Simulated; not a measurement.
# A series of single points on Al2Pd

System: Al2Pd (Fm-3m, 3 atoms in the cell).
Method: Kohn-Sham DFT of a periodic cell, PBEsol, all-electron LAPW, scalar-relativistic, no spin polarisation.

The 5 runs differ only in the geometry, by a strain of the cell at fixed fractional positions. Against run 3, the strain is εxy = η. The structure derives from a Materials Project entry.

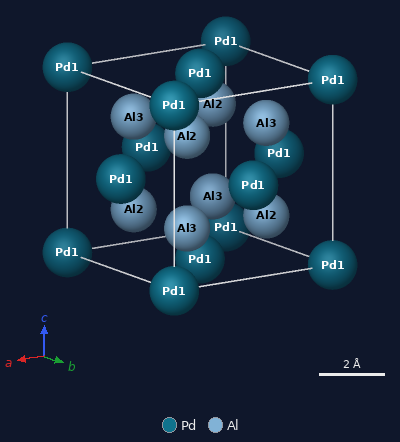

Figure 1. The structure of run 3 (spheres-only view of the cell 4 times as large as that of the calculation, set on its symmetry axes, seen at an oblique angle; atoms are numbered from 1 in the order of the input). An atom can appear more than once, as a periodic image.

## Input of run 3
```yaml
crystal:
  lattice:
    - [0.0, 2.9495355677, 2.9495355677]
    - [2.9495355677, 0.0, 2.9495355677]
    - [2.9495355677, 2.9495355677, 0.0]
  atoms:
    - { symbol: Pd, position: [0.0, 0.0, 0.0] }
    - { symbol: Al, position: [0.75, 0.75, 0.75] }
    - { symbol: Al, position: [0.25, 0.25, 0.25] }
kpoints:
  mp_grid: { grid: [8, 8, 8] }
scf:
  occupations: { method: fermi_dirac, width: 0.05 }
hamiltonian:
  xc: pbesol
  pseudopotentials: { kind: all_electron, lapw: { basis_error: 0.002 } }
output:
  forces: true
  stress: true
  eigenvalues: true
```

Command:
```bash
dft run input.yaml --threads 2 --pin off --max-ram 8192MiB --backend cpu --events-out ev --progress --plain --runs-dir out
```

Lattice vectors (Å) and fractional positions of run 3:
```
   0.000000    2.949536    2.949536
   2.949536    0.000000    2.949536
   2.949536    2.949536    0.000000
Pd  0.000000  0.000000  0.000000
Al  0.750000  0.750000  0.750000
Al  0.250000  0.250000  0.250000
```

Run 2 differs from it as follows:
```diff
-    - [0.0, 2.9495355677, 2.9495355677]
-    - [2.9495355677, 0.0, 2.9495355677]
-    - [2.9495355677, 2.9495355677, 0.0]
+    - [-0.0294953557, 2.9495355677, 2.9495355677]
+    - [2.9495355677, -0.0294953557, 2.9495355677]
+    - [2.920040212, 2.920040212, 0.0]
```

## Results, with one run withheld

| run | strain parameter η (%) | free energy per atom, from the lowest run given (meV) | pressure (GPa) |
| --- | --- | --- | --- |
| 1 | −2.0000 | 5.63 | −0.49 |
| 2 | −1.0000 | ? | ? |
| 3 | 0.0000 | 0.00 | −0.69 |
| 4 | 1.0000 | 1.38 | −0.64 |
| 5 | 2.0000 | 5.63 | −0.49 |

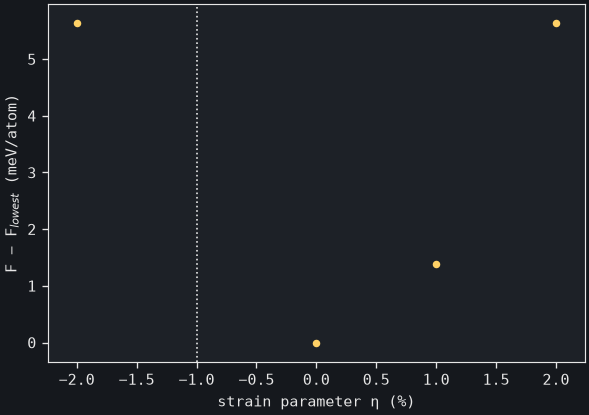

Figure 2. Free energy per atom of the runs given; the dotted line marks run 2.

What should run 2 give?

A quadratic polynomial in the coordinate, fitted to the 4 runs given, misses them by at most 0.02 meV per atom. With x = η − 0.2500, it reads F = 0.075625 + 0.703 x + 1.41 x² (meV per atom). At run 2 it gives 1.40 meV per atom, and the run itself gives 1.38. The fit has its minimum at η = 0.0007 %.

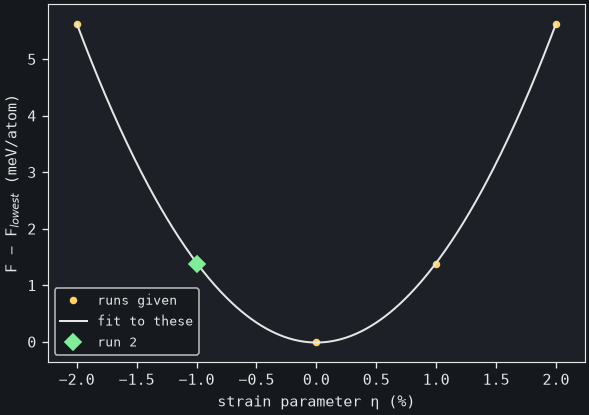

Figure 3. The fit and the withheld run.

## Output, shortened to warnings, some set-up lines, iterations and results (run 2)
```
Basis set: ecut = 237.04430252423887 eV, 411 PW (Γ), exchange–correlation at level 2
Symmetry: 8 space group operations
k-points: 95 of 512
Initial density: superposition of atomic densities (chi_scale 0.1, normalization cell, long waves kept (reshape's long-wave potential 0.00 eV rms))
[...]
SCF iter   1: F=—  HF=-150434.584851 eV  |F-HF|=—  |Δ(HF+E_count)|=         —  Δρ=6.65e-2  dr2=3.25e0  ethr=8.09e-3  ⟨swp⟩=2.0  Hψ=14786  notcnv=0
SCF iter   2: F=—  HF=-150435.199411 eV  |F-HF|=—  |Δ(HF+E_count)|=   6.15e-1  Δρ=4.51e-2  dr2=1.90e0  ethr=8.09e-3  ⟨swp⟩=3.0  Hψ=7577  notcnv=0
SCF iter   3: F=—  HF=-150431.536669 eV  |F-HF|=—  |Δ(HF+E_count)|=    3.66e0  Δρ=1.27e-2  dr2=1.09e-1  ethr=2.75e-4  ⟨swp⟩=2.0  Hψ=11847  notcnv=0
SCF iter   4: F=—  HF=-150431.485466 eV  |F-HF|=—  |Δ(HF+E_count)|=         —  Δρ=6.70e-3  dr2=2.02e-2  ethr=2.73e-4  ⟨swp⟩=2.1  Hψ=6651  notcnv=0
SCF iter   5: F=—  HF=-150431.484100 eV  |F-HF|=—  |Δ(HF+E_count)|=   1.37e-3  Δρ=1.98e-3  dr2=2.12e-3  ethr=5.05e-5  ⟨swp⟩=2.0  Hψ=6289  notcnv=0
SCF iter   6: F=—  HF=-150431.483670 eV  |F-HF|=—  |Δ(HF+E_count)|=   4.31e-4  Δρ=4.32e-4  dr2=1.88e-4  ethr=5.31e-6  ⟨swp⟩=2.0  Hψ=6289  notcnv=0
SCF iter   7: F=—  HF=-150431.483665 eV  |F-HF|=—  |Δ(HF+E_count)|=   4.54e-6  Δρ=3.29e-4  dr2=1.07e-4  ethr=4.71e-7  ⟨swp⟩=2.0  Hψ=6291  notcnv=0
SCF iter   8: F=—  HF=-150431.483642 eV  |F-HF|=—  |Δ(HF+E_count)|=   2.33e-5  Δρ=7.59e-5  dr2=5.40e-6  ethr=2.68e-7  ⟨swp⟩=2.2  Hψ=6317  notcnv=0
SCF iter   9: F=—  HF=-150431.483641 eV  |F-HF|=—  |Δ(HF+E_count)|=   7.30e-7  Δρ=2.32e-5  dr2=2.71e-7  ethr=1.35e-8  ⟨swp⟩=2.7  Hψ=6382  notcnv=0
SCF iter  10: F=-150431.483641 eV  HF=-150431.483641 eV  |F-HF|=1.86e-8  |Δ(HF+E_count)|=   6.83e-8  Δρ=5.57e-6  dr2=2.55e-8  ethr=6.77e-10  ⟨swp⟩=2.0  Hψ=6292  notcnv=0
SCF 1 converged in 10 iterations: F = -150431.483641 eV  dr2 = 2.55e-8
SCF converged after 10 iterations
Free energy (F): -150431.483641 eV
Harris-Foulkes:  -150431.483641 eV  (|F-HF|=1.86e-8)
Internal energy: -150431.472939 eV  (E = F + TS)
E sigma→0 (E₀):  -150431.478290 eV
Entropy (-TS):   -0.010702 eV (-3.567 meV/atom)
Fermi energy:    12.100020 eV
--- Per-component energies (eV) ---
  E_band       = -1242.335271
  E_kinetic    = 156430.773885
  E_xc         = -4843.375980
  E_electrostatic = -302018.870844  (all electrons and nuclei)
  E_smearing   = -0.010702  (= −TS)
  E_closure    = 0.000000  (closes the sum)
  E_atoms      = -150417.025506  (free atoms, spherical and without spin; not in F)
  Σ components = -150431.483641   (vs F -150431.483641, Δ=0.00e0)
  Basis errors (estimates in eV, not in F): energy 8.1e-4 per atom: plane waves 7.1e-4 (4.1e-4 summed), levels above the bands 1.9e-43, relativity 6.3e-9, radial functions 9.0e-5, core shells 3.1e-6; eigenvalues (radial functions only) 2.5e-6; not estimated: angular momenta, meshes, grids; target …
--- Forces (eV/Å), atoms counted from 1 ---
  atom   1  Pd     0.00000000     0.00000000     0.00000000
  atom   2  Al     0.00000000     0.00000000    -0.13948071
  atom   3  Al    -0.00000000    -0.00000000     0.13948071
  max |Σ_I F_I| component: 2.78e-17 eV/Å
--- Stress (GPa, compression-positive) ---
       -0.662151       1.298713       0.000000
        1.298713      -0.662151       0.000000
        0.000000       0.000000      -0.594139
  P = ⅓ Tr σ = -0.6395 GPa (-6.395 kbar)
```

Cost: 5 timed runs behind this (PBEsol single point; inputs of 3 atoms) needed 4.9 to 16 s of wall time each (median 14 s), on 2 threads of Arm Neoverse V1. The hosts were shared, so the times are rough. The program was a development build.
